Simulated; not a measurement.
# Which axis? Three views of Fe₂As

Fe₂As in the tetragonal space group P4/nmm, a = 3.499 Å and c = 5.755 Å. This is the relaxed structure, by LDA.

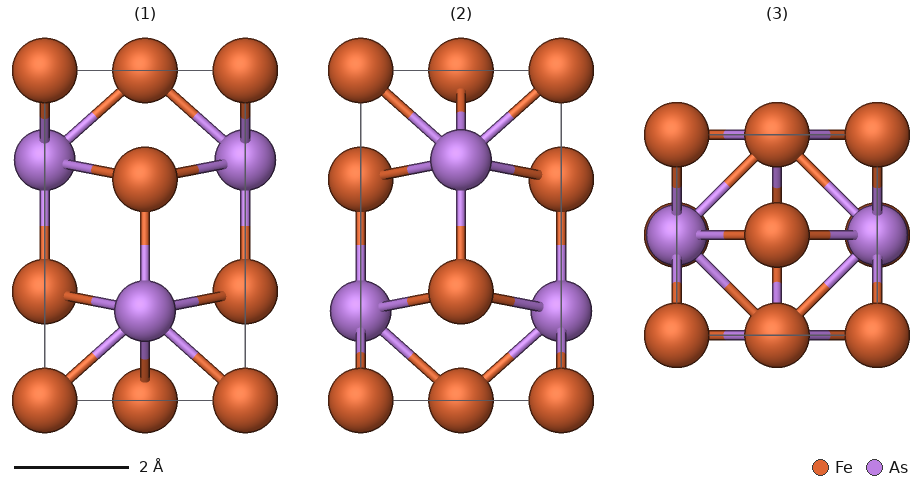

## Questions

1. Which panel looks down c?

## Answers

1. Panel (3). Down c the outline of a tetragonal cell is a square, 3.50 Å on a side. The other two show rectangles of 3.50 by 5.75 Å.

Atoms that lie behind one another merge in such a view: the 18 balls drawn show at 12 places down a, 12 places down b and 9 places down c.

Run time: 40 s on 8 threads of Arm Neoverse V2, shared host (cell relaxation, LDA, spin-polarised, Fe2As, 6 atoms, k-mesh 6×6×4, cutoff 420 eV).
